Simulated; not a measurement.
# HfMg3Re: a trial structure relaxed, part 2 of 3

The task: take a trial cell of HfMg3Re to zero force and stress.

DFT PBE, scalar-relativistic, plane waves, PAW. Earlier steps stand in the parts before.

## 3. Coarse relaxation

input.yaml reads:

```yaml
crystal:
  lattice:
    - [4.49355731, 0.0, 0.0]
    - [0.0, 4.49355731, 0.0]
    - [0.0, 0.0, 4.49355731]
  atoms:
    - { symbol: Mg, position: [0.5, 0.0, 0.5] }
    - { symbol: Mg, position: [0.0, 0.5, 0.5] }
    - { symbol: Mg, position: [0.5, 0.5, 0.0] }
    - { symbol: Hf, position: [0.0, 0.0, 0.0] }
    - { symbol: Re, position: [0.5, 0.5, 0.5] }
basis:
  ecutwfc: 420
kpoints:
  mp_grid: { grid: [4, 4, 4] }
hamiltonian:
  xc: pbe
scf:
  occupations: { method: gaussian, width: 0.1 }
  lower_state_search: "off"
output:
  forces: true
  stress: true
  eigenvalues: true
relax:
  adjacent_minimum: "off"
  f_tol: 0.04
  max_steps: 70
  cell: { stress_tol: 0.4 }
```

The run is started by

```bash
> dft run input.yaml --threads 1 --pin off --max-ram 2048MiB --backend cpu --events-out ev --progress --plain --runs-dir out
```

The log of the run:

```text
Warning: RAYON_NUM_THREADS=1 ignored (pool sized by the plan → 1); use --threads N
Engine: dft, aarch64-unknown-linux-gnu
Pseudopotentials: kind: paw
Pseudopotential: Mg, paw, valence charge 10, recommended cutoff 420 eV (normal), Mg.paw
Pseudopotential: Hf, paw, valence charge 26, recommended cutoff 420 eV (normal), Hf.paw
Pseudopotential: Re, paw, valence charge 15, recommended cutoff 420 eV (normal), Re.paw
Functional definition: PBE
  parameter kappa = 0.804
  parameter beta = 0.06672455060314922
  exchange = pbe_x(kappa = kappa, mu = beta*pi^2/3)
  correlation = pbe_c(beta = beta)
Crystal: 5 atoms, lattice volume = 90.734 Å³
Basis set: ecut = 420 eV, 1791 PW (Γ), exchange–correlation on 64×64×64 points (8 copies of the dense FFT grid, shifted against one another)
Bands: 43, of which v1, the nominal top of the filled ones, is band 36 counted from 1 (35 counted from 0)
Symmetry: 48 space group operations
Space group: Pm-3m (ITA 221), of the structure as read, at distance tolerance 4.5e-5 Å
k-points: 10 of 64
Non-local potential: Mg, projectors of the file, l = 0: 3, l = 1: 2, l = 2: 1
Non-local potential: Hf, projectors of the file, l = 0: 3, l = 1: 2, l = 2: 2, l = 3: 3
Non-local potential: Re, projectors of the file, l = 0: 3, l = 1: 2, l = 2: 2, l = 3: 1
PAW form: soft (Blöchl's): semilocal exchange-correlation on the pseudo side does not see the compensation charge
PAW one-centre angular grid: Mg, 110 points (default); XC on 64 Gauss nodes
PAW one-centre angular grid: Hf, 590 points (default); XC on 64 Gauss nodes
PAW one-centre angular grid: Re, 590 points (default); XC on 64 Gauss nodes
Initial density: superposition of atomic densities (neutral atoms: chi_scale 0, normalization atom), corrected by the library's trained network
Initial wavefunctions: pseudopotential atomic-orbital guess
Functional: x = pbe(κ = 0.804, μ = 0.2195149727645171), c = pbe(β = 0.06672455060314922)
SCF iter   1: F=—  HF=-32352.908348 eV  |F-HF|=—  |Δ(HF+E_count)|=         —  Δρ=4.79e-3  dr2=2.89e-2  ethr=1.77e-3  ⟨swp⟩=6.0  Hψ=1498  notcnv=0
preconditioner: auto → Resta (q_TF=auto, 2.619 Å⁻¹)  ε∞=6.1  [insulator: Δε(μ)=0.234 eV  Ē_g=9.578 eV  σ=0.100 eV  W_gap=0.64  n_scr=26 (ndim 8)  ℏωp=21.7 eV  f_vac=0.000  D(μ)=3.44/eV (n_scr^D=26)  ε∞_Penn≈6.1]
SCF iter   2: F=—  HF=-32352.906925 eV  |F-HF|=—  |Δ(HF+E_count)|=   1.42e-3  Δρ=2.61e-3  dr2=6.57e-3  ethr=4.07e-5  ⟨swp⟩=2.0  Hψ=591  notcnv=0
SCF iter   3: F=—  HF=-32352.907268 eV  |F-HF|=—  |Δ(HF+E_count)|=   3.43e-4  Δρ=5.25e-4  dr2=1.82e-4  ethr=9.26e-6  ⟨swp⟩=2.1  Hψ=552  notcnv=0
SCF iter   4: F=—  HF=-32352.907225 eV  |F-HF|=—  |Δ(HF+E_count)|=   4.28e-5  Δρ=2.61e-4  dr2=5.21e-5  ethr=2.57e-7  ⟨swp⟩=2.0  Hψ=721  notcnv=0
SCF iter   5: F=—  HF=-32352.907240 eV  |F-HF|=—  |Δ(HF+E_count)|=   1.46e-5  Δρ=6.65e-5  dr2=4.58e-6  ethr=7.34e-8  ⟨swp⟩=2.0  Hψ=594  notcnv=0
SCF iter   6: F=—  HF=-32352.907241 eV  |F-HF|=—  |Δ(HF+E_count)|=   6.25e-7  Δρ=1.55e-5  dr2=2.80e-7  ethr=6.46e-9  ⟨swp⟩=1.9  Hψ=523  notcnv=0
SCF iter   7: F=-32352.907241 eV  HF=-32352.907241 eV  |F-HF|=4.90e-9  |Δ(HF+E_count)|=   2.16e-8  Δρ=3.49e-6  dr2=1.12e-8  ethr=1.41e-10  ⟨swp⟩=8.4  Hψ=1647  notcnv=0
SCF 1 converged in 7 iterations: F = -32352.907241 eV  dr2 = 1.12e-8
relax step   1: F+E_penalty+E_count = -32352.90724057 eV  Δ(F+E_penalty+E_count) = +0.000e0 eV  max|allowed force component| = 4.181e-29 eV/Å  Δτ_max = 0.0000 Å  P = +27.106 GPa  Ω = 90.734 Å³  (7 SCF iters, dr2 threshold 1.00e-7 eV, accepted)
Crystal: 5 atoms, lattice volume = 104.661 Å³
Basis set: ecut = 420 eV, 2103 PW (Γ), exchange–correlation on 64×64×64 points (8 copies of the dense FFT grid, shifted against one another)
Initial density: handed on by an earlier stage of this run
Initial wavefunctions: those handed on with the density
iter 1 solved again at ethr=2.40e-3 eV; its pass at ethr=3.10e-3 eV (dr2=1.70e0 eV) is discarded
SCF iter   1: F=—  HF=-32354.575923 eV  |F-HF|=—  |Δ(HF+E_count)|=         —  Δρ=2.03e-2  dr2=1.70e0  ethr=2.40e-3  ⟨swp⟩=1.0  Hψ=2312  notcnv=0
preconditioner: auto → Kerker (q_TF=auto, 2.557 Å⁻¹)  [metal: Δε(μ)=0.093 eV  Ē_g=9.263 eV  σ=0.100 eV  W_gap=0.47  n_scr=26 (ndim 8)  ℏωp=20.2 eV  f_vac=0.000  D(μ)=5.11/eV (n_scr^D=32)]
SCF iter   2: F=—  HF=-32354.473298 eV  |F-HF|=—  |Δ(HF+E_count)|=   1.03e-1  Δρ=1.11e-2  dr2=5.02e-1  ethr=2.39e-3  ⟨swp⟩=1.0  Hψ=430  notcnv=0
preconditioner: auto → Resta (q_TF=auto, 2.557 Å⁻¹)  ε∞=5.8  [insulator: Δε(μ)=0.205 eV  Ē_g=9.239 eV  σ=0.100 eV  W_gap=0.75  n_scr=26 (ndim 8)  ℏωp=20.2 eV  f_vac=0.000  D(μ)=4.15/eV (n_scr^D=32)  ε∞_Penn≈5.8]
SCF iter   3: F=—  HF=-32354.427861 eV  |F-HF|=—  |Δ(HF+E_count)|=   4.54e-2  Δρ=1.35e-3  dr2=5.59e-3  ethr=7.07e-4  ⟨swp⟩=2.0  Hψ=478  notcnv=0
SCF iter   4: F=—  HF=-32354.427451 eV  |F-HF|=—  |Δ(HF+E_count)|=   4.10e-4  Δρ=7.54e-4  dr2=3.77e-4  ethr=7.87e-6  ⟨swp⟩=2.0  Hψ=807  notcnv=0  defer=1
SCF iter   5: F=—  HF=-32354.427199 eV  |F-HF|=—  |Δ(HF+E_count)|=   2.52e-4  Δρ=2.96e-4  dr2=2.04e-4  ethr=5.31e-7  ⟨swp⟩=2.0  Hψ=711  notcnv=0  defer=1
SCF iter   6: F=—  HF=-32354.427517 eV  |F-HF|=—  |Δ(HF+E_count)|=   3.18e-4  Δρ=7.50e-5  dr2=9.74e-6  ethr=2.88e-7  ⟨swp⟩=2.0  Hψ=573  notcnv=0  defer=1
SCF iter   7: F=—  HF=-32354.427517 eV  |F-HF|=—  |Δ(HF+E_count)|=   1.96e-7  Δρ=1.72e-5  dr2=7.88e-7  ethr=1.37e-8  ⟨swp⟩=2.0  Hψ=625  notcnv=0  defer=1
SCF iter   8: F=-32354.427517 eV  HF=-32354.427517 eV  |F-HF|=2.93e-9  |Δ(HF+E_count)|=   4.00e-8  Δρ=1.82e-6  dr2=4.01e-9  ethr=7.04e-10  ⟨swp⟩=8.0  Hψ=1860  notcnv=0
SCF 2 converged in 8 iterations: F = -32354.427517 eV  dr2 = 4.01e-9
relax step   2: F+E_penalty+E_count = -32354.42751654 eV  Δ(F+E_penalty+E_count) = -1.520e0 eV  max|allowed force component| = 1.286e-29 eV/Å  Δτ_max = 0.0000 Å  P = +9.757 GPa  Ω = 104.661 Å³  energy of the carried Pulay correction = -2.676e-3 eV  (8 SCF iters, dr2 threshold 5.00e-7 eV, accepted)
Crystal: 5 atoms, lattice volume = 114.520 Å³
Basis set: ecut = 420 eV, 2205 PW (Γ), exchange–correlation on 64×64×64 points (8 copies of the dense FFT grid, shifted against one another)
iter 1 solved again at ethr=8.44e-4 eV; its pass at ethr=3.10e-3 eV (dr2=5.99e-1 eV) is discarded
SCF iter   1: F=—  HF=-32354.835958 eV  |F-HF|=—  |Δ(HF+E_count)|=         —  Δρ=1.10e-2  dr2=5.99e-1  ethr=8.44e-4  ⟨swp⟩=1.1  Hψ=2037  notcnv=0
preconditioner: auto → Resta (q_TF=auto, 2.519 Å⁻¹)  ε∞=5.6  [insulator: Δε(μ)=0.157 eV  Ē_g=9.045 eV  σ=0.100 eV  W_gap=0.56  n_scr=26 (ndim 8)  ℏωp=19.3 eV  f_vac=0.000  D(μ)=4.12/eV (n_scr^D=26)  ε∞_Penn≈5.6]
SCF iter   2: F=—  HF=-32354.796054 eV  |F-HF|=—  |Δ(HF+E_count)|=   3.99e-2  Δρ=4.89e-3  dr2=1.09e-1  ethr=8.43e-4  ⟨swp⟩=1.0  Hψ=430  notcnv=0
preconditioner: auto → Kerker (q_TF=auto, 2.519 Å⁻¹)  [metal: Δε(μ)=0.107 eV  Ē_g=8.991 eV  σ=0.100 eV  W_gap=0.48  n_scr=26 (ndim 8)  ℏωp=19.3 eV  f_vac=0.000  D(μ)=3.42/eV (n_scr^D=26)]
SCF iter   3: F=—  HF=-32354.790099 eV  |F-HF|=—  |Δ(HF+E_count)|=   5.96e-3  Δρ=1.39e-3  dr2=3.02e-3  ethr=1.53e-4  ⟨swp⟩=2.0  Hψ=532  notcnv=0
SCF iter   4: F=—  HF=-32354.785891 eV  |F-HF|=—  |Δ(HF+E_count)|=   4.21e-3  Δρ=6.63e-4  dr2=3.37e-4  ethr=4.25e-6  ⟨swp⟩=2.3  Hψ=821  notcnv=0
SCF iter   5: F=—  HF=-32354.786081 eV  |F-HF|=—  |Δ(HF+E_count)|=   1.90e-4  Δρ=3.88e-4  dr2=1.33e-4  ethr=4.75e-7  ⟨swp⟩=3.0  Hψ=832  notcnv=0
SCF iter   6: F=—  HF=-32354.785818 eV  |F-HF|=—  |Δ(HF+E_count)|=   2.62e-4  Δρ=1.11e-4  dr2=1.04e-5  ethr=1.88e-7  ⟨swp⟩=2.3  Hψ=751  notcnv=0
SCF iter   7: F=—  HF=-32354.786230 eV  |F-HF|=—  |Δ(HF+E_count)|=   4.11e-4  Δρ=3.67e-5  dr2=1.50e-6  ethr=1.46e-8  ⟨swp⟩=3.0  Hψ=865  notcnv=0
SCF iter   8: F=—  HF=-32354.786215 eV  |F-HF|=—  |Δ(HF+E_count)|=   1.43e-5  Δρ=1.07e-5  dr2=1.39e-7  ethr=7.04e-10  ⟨swp⟩=7.2  Hψ=2144  notcnv=0
SCF iter   9: F=-32354.786215 eV  HF=-32354.786215 eV  |F-HF|=6.82e-9  |Δ(HF+E_count)|=   5.51e-7  Δρ=1.89e-6  dr2=8.43e-9  ethr=1.95e-10  ⟨swp⟩=4.0  Hψ=1430  notcnv=0
SCF 3 converged in 9 iterations: F = -32354.786215 eV  dr2 = 8.43e-9
relax step   3: F+E_penalty+E_count = -32354.78621485 eV  Δ(F+E_penalty+E_count) = -3.587e-1 eV  max|allowed force component| = 9.407e-29 eV/Å  Δτ_max = 0.0000 Å  P = +2.440 GPa  Ω = 114.520 Å³  energy of the carried Pulay correction = -4.352e-3 eV  (9 SCF iters, dr2 threshold 5.00e-7 eV, accepted)
[... 13 lines left out ...]
relax step   4: F+E_penalty+E_count = -32354.81731636 eV  Δ(F+E_penalty+E_count) = -3.110e-2 eV  max|allowed force component| = 3.833e-29 eV/Å  Δτ_max = 0.0000 Å  P = +0.346 GPa  Ω = 118.232 Å³  energy of the carried Pulay correction = -4.943e-3 eV  (8 SCF iters, dr2 threshold 5.00e-7 eV, accepted)
[... 11 lines left out ...]
relax step   5: F+E_penalty+E_count = -32354.83003353 eV  Δ(F+E_penalty+E_count) = -1.272e-2 eV  max|allowed force component| = 1.666e-29 eV/Å  Δτ_max = 0.0000 Å  P = +0.548 GPa  Ω = 118.232 Å³  stress off target by 5.48e-1 GPa  SCF on the basis re-selected at this cell (its energy is not comparable with the rows above)  (6 SCF iters)
[... 12 lines left out ...]
relax step   6: F+E_penalty+E_count = -32354.83177322 eV  Δ(F+E_penalty+E_count) = -1.740e-3 eV  max|allowed force component| = 1.210e-29 eV/Å  Δτ_max = 0.0000 Å  P = +0.029 GPa  Ω = 119.296 Å³  energy of the carried Pulay correction = -1.630e-4 eV  (6 SCF iters, dr2 threshold 5.00e-7 eV, accepted)
iter 1 solved again at ethr=1.10e-7 eV; its pass at ethr=3.10e-3 eV (dr2=7.82e-5 eV) is discarded
SCF iter   1: F=—  HF=-32354.831969 eV  |F-HF|=—  |Δ(HF+E_count)|=         —  Δρ=1.32e-5  dr2=3.20e-8  ethr=1.10e-7  ⟨swp⟩=4.3  Hψ=2609  notcnv=0
preconditioner: auto → Resta (q_TF=auto, 2.502 Å⁻¹)  ε∞=5.5  [insulator: Δε(μ)=0.126 eV  Ē_g=8.920 eV  σ=0.100 eV  W_gap=0.60  n_scr=26 (ndim 8)  ℏωp=18.9 eV  f_vac=0.000  D(μ)=3.09/eV (n_scr^D=18)  ε∞_Penn≈5.5]
SCF iter   2: F=—  HF=-32354.831910 eV  |F-HF|=—  |Δ(HF+E_count)|=   5.98e-5  Δρ=7.11e-6  dr2=1.92e-8  ethr=4.51e-11  ⟨swp⟩=3.0  Hψ=956  notcnv=0
SCF iter   3: F=—  HF=-32354.831910 eV  |F-HF|=—  |Δ(HF+E_count)|=   5.48e-8  Δρ=3.79e-6  dr2=4.28e-9  ethr=2.70e-11  ⟨swp⟩=2.0  Hψ=543  notcnv=0
iter 4 did not close the SCF: its close was put off for the readings that it lacked (scf_convergence_deferred on its scf_iter line)
SCF iter   4: F=-32354.831910 eV  HF=-32354.831910 eV  |F-HF|=1.36e-9  |Δ(HF+E_count)|=   2.29e-8  Δρ=9.54e-7  dr2=3.93e-10  ethr=6.02e-12  ⟨swp⟩=2.0  Hψ=786  notcnv=0
iter 5 did not close the SCF: its close was put off for the readings that it lacked (scf_convergence_deferred on its scf_iter line)
SCF iter   5: F=-32354.831910 eV  HF=-32354.831910 eV  |F-HF|=5.46e-11  |Δ(HF+E_count)|=   1.40e-9  Δρ=2.53e-7  dr2=5.71e-11  ethr=1.00e-12  ⟨swp⟩=2.0  Hψ=509  notcnv=0
SCF iter   6: F=-32354.831910 eV  HF=-32354.831910 eV  |F-HF|=0.00e0  |Δ(HF+E_count)|=  4.37e-11  Δρ=4.44e-8  dr2=3.03e-12  ethr=1.00e-12  ⟨swp⟩=2.0  Hψ=991  notcnv=0
SCF 7 converged in 6 iterations: F = -32354.831910 eV  dr2 = 3.03e-12
relax step   7: F+E_penalty+E_count = -32354.83190964 eV  Δ(F+E_penalty+E_count) = -1.364e-4 eV  max|allowed force component| = 3.868e-29 eV/Å  Δτ_max = 0.0000 Å  P = +0.028 GPa  Ω = 119.296 Å³  stress off target by 2.79e-2 GPa  SCF on the basis re-selected at this cell (its energy is not comparable with the rows above)  (6 SCF iters)
basis re-selected at this cell: Δ(F+E_penalty+E_count) = -1.364e-4 eV, ΔP = -0.001 GPa vs the last step (what re-selecting the basis moved, of the pressure what is left beyond the Pulay correction that the steps carried, after the strain that the cell walked since its last selection, with what the two solves' SCF thresholds leave and, on support functions, any second-order correction that the steps lacked; it is no measure of the basis error at this ecutwfc). This SCF's stress stands 2.79e-2 GPa from its target on what of the cell is left free (relax.cell.stress_tol is 4.00e-1 GPa) and its largest allowed force component is 3.87e-29 eV/Å (relax.f_tol is 4.00e-2 eV/Å): within both
SCF converged after 6 iterations
Free energy (F): -32354.831910 eV
Harris-Foulkes:  -32354.831910 eV  (|F-HF|=0.00e0)
Internal energy: -32354.816468 eV  (E = F + TS)
E sigma→0 (E₀):  -32354.824189 eV
Entropy (-TS):   -0.015441 eV (-3.088 meV/atom)
Fermi energy:    9.085205 eV
--- Per-component energies (eV) ---
  E_band       = -1492.316352
  E_kinetic    = 1182.574708
  E_local      = -12745.875070  (includes V_loc(G=0)·N_el)
  E_nonlocal   = -903.838803
  E_hartree    = 5221.020176
  E_xc         = -783.373097
  E_vxc        = -672.673515  (∫ρ·V_xc dr)
  E_paw        = -16460.147073  (= ΣΔE_a)
  E_vpaw       = 1205.456099  (= ΣTr[D̂ρ^β])
  E_aug_tail   = -0.000090  (compensation charges beyond the density's cutoff)
  E_ewald      = -7865.177219
  E_smearing   = -0.015441  (= −TS)
  E_closure    = 0.000000  (closes the sum)
  Σ components = -32354.831910   (vs F -32354.831910, Δ=0.00e0)
--- Forces (eV/Å), atoms counted from 1 ---
  atom   1  Mg     0.00000000     0.00000000    -0.00000000
  atom   2  Mg     0.00000000    -0.00000000     0.00000000
  atom   3  Mg    -0.00000000     0.00000000    -0.00000000
  atom   4  Hf    -0.00000000     0.00000000    -0.00000000
  atom   5  Re    -0.00000000    -0.00000000     0.00000000
  max |Σ_I F_I| component: 3.80e-29 eV/Å
--- Stress (GPa, compression-positive) ---
        0.027916       0.000000      -0.000000
        0.000000       0.027916      -0.000000
       -0.000000      -0.000000       0.027916
  P = ⅓ Tr σ = 0.0279 GPa (0.279 kbar)
--- Band table (eV; the first three rows and the last of 10) ---
  k-point 0: bands = ["-69.2452", "-65.4557", "-65.4557", "-65.4555", "-54.7939", "-32.3181", "-32.3181", "-32.3181", "-32.2112", "-32.2112", "-32.2112", "-32.2110", "-32.2110", "-32.2110", "-31.1773", "-31.1773", "-31.1773", "-23.3162", "-23.3162", "-23.3162", "-4.7879", "-4.7879", "-4.7879", "-4.7744", "-4.7744", "-4.7744", "-4.7549", "2.7107", "6.8666", "6.8666", "8.3125", "8.3125", "8.3125", "9.2555", "9.3231", "9.3231", "9.3240", "9.3240", "9.3240", "10.1997", "10.1997", "10.1997", "14.8255"]
  k-point 1: bands = ["-69.2451", "-65.4559", "-65.4557", "-65.4555", "-54.7939", "-32.3172", "-32.3172", "-32.2728", "-32.2115", "-32.2115", "-32.2113", "-32.2113", "-32.2111", "-32.2111", "-31.2275", "-31.1780", "-31.1780", "-23.3172", "-23.3162", "-23.3162", "-4.7882", "-4.7879", "-4.7879", "-4.7745", "-4.7743", "-4.7743", "-4.7550", "3.1443", "6.2430", "7.0824", "7.9757", "8.1662", "8.1662", "8.4434", "8.8715", "8.8715", "8.9729", "9.5519", "10.0093", "11.1899", "11.1899", "11.2308", "13.8231"]
  k-point 2: bands = ["-69.2450", "-65.4560", "-65.4557", "-65.4556", "-54.7939", "-32.3163", "-32.3163", "-32.2190", "-32.2153", "-32.2119", "-32.2119", "-32.2113", "-32.2111", "-32.2111", "-31.2825", "-31.1786", "-31.1786", "-23.3181", "-23.3161", "-23.3161", "-4.7885", "-4.7878", "-4.7878", "-4.7745", "-4.7742", "-4.7742", "-4.7550", "4.1242", "4.7582", "7.4110", "8.0337", "8.0337", "8.2529", "8.5139", "8.6132", "8.6387", "8.6387", "9.7809", "9.9809", "11.5528", "12.4458", "12.6812", "12.6812"]
  k-point 9: bands = ["-69.2444", "-65.4560", "-65.4560", "-65.4560", "-54.7939", "-32.2243", "-32.2163", "-32.2163", "-32.2156", "-32.2156", "-32.2156", "-32.2083", "-32.2083", "-32.2083", "-31.2856", "-31.2856", "-31.2856", "-23.3177", "-23.3177", "-23.3177", "-4.7882", "-4.7882", "-4.7882", "-4.7741", "-4.7741", "-4.7741", "-4.7552", "6.3916", "6.9972", "6.9972", "6.9972", "7.0629", "7.0629", "7.0629", "8.0512", "8.5114", "8.5114", "10.3267", "10.3267", "11.3053", "11.3053", "11.3053", "11.9625"]
--- Relaxed structure (5 steps of the walk, 5 accepted, 2 SCFs on fresh bases) ---
  F+E_penalty+E_count = -32354.83190964 eV   max|allowed force component| = 3.868e-29 eV/Å   (the final SCF, on the basis selected at the relaxed cell)
  cell:  # Å, volume = 119.2963 Å³
    - [4.922764361737649, -1.2799409422073504e-33, -2.792598419361492e-33]
    - [-2.5277830520082466e-34, 4.922764361737649, -1.2839532962581572e-34]
    - [-2.279017100858229e-33, 1.2839532962581572e-34, 4.922764361737649]
  atoms:
    - { symbol: Mg, position: [0.5, 3.125194184302926e-37, 0.5] }
    - { symbol: Mg, position: [-1.1027470912239673e-35, 0.5, 0.5] }
    - { symbol: Mg, position: [0.5, 0.5, 6.2503883714507966e-37] }
    - { symbol: Hf, position: [9.955975762371825e-36, -5.044956328196517e-36, -7.143300995944175e-37] }
    - { symbol: Re, position: [0.5, 0.5, 0.5] }
```

It took 37 s on 1 thread of Arm Neoverse N1, shared host; peak memory 0.4 GiB.

The steps of the relaxation:

| step | E - E(step 1) (eV/cell) | largest force component (eV/Å) | pressure (GPa) | volume (Å³) |
| --- | --- | --- | --- | --- |
| 1 | 0.0000 | 0.0000 | 27.11 | 90.73 |
| 2 | -1.5203 | 0.0000 | 9.76 | 104.66 |
| 3 | -1.8790 | 0.0000 | 2.44 | 114.52 |
| 4 | -1.9101 | 0.0000 | 0.35 | 118.23 |
| 5 | -1.9228 | 0.0000 | 0.55 | 118.23 |
| 6 | -1.9245 | 0.0000 | 0.03 | 119.30 |
| 7 | -1.9247 | 0.0000 | 0.03 | 119.30 |

Step 1 is the start. Steps 5, 7 each repeat the geometry before them on a plane-wave basis chosen anew, so the energy can jump there without any move.

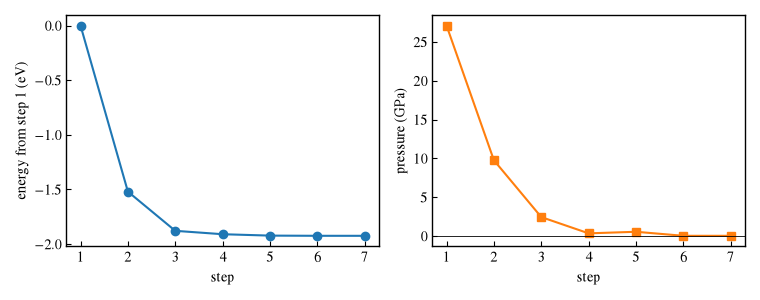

Energy and pressure along the relaxation.

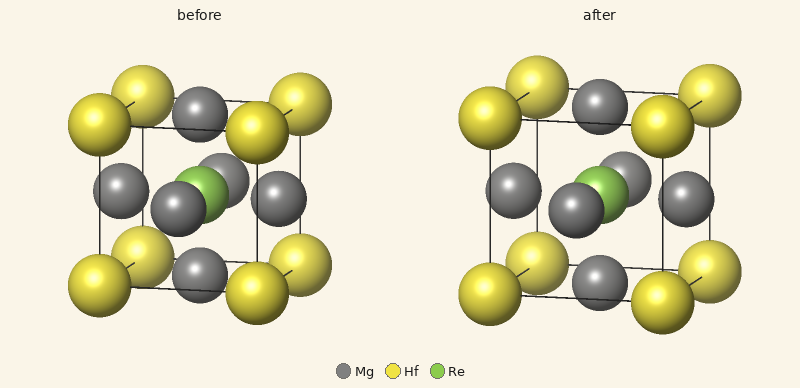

Before and after, at one scale.

|  | before | after | change |
| --- | --- | --- | --- |
| a (Å) | 4.494 | 4.923 | +9.6 % |
| b (Å) | 4.494 | 4.923 | +9.6 % |
| c (Å) | 4.494 | 4.923 | +9.6 % |
| volume (Å³/atom) | 18.15 | 23.86 | +31.5 % |
| shortest distance (Å) | 2.247 | 2.461 | +9.6 % |
| space group (0.01 Å) | Pm-3m | Pm-3m | same |

The run keeps the 48 symmetry operations of the start, so it could not have lowered the symmetry.

(Continued in part 3 of 3.)
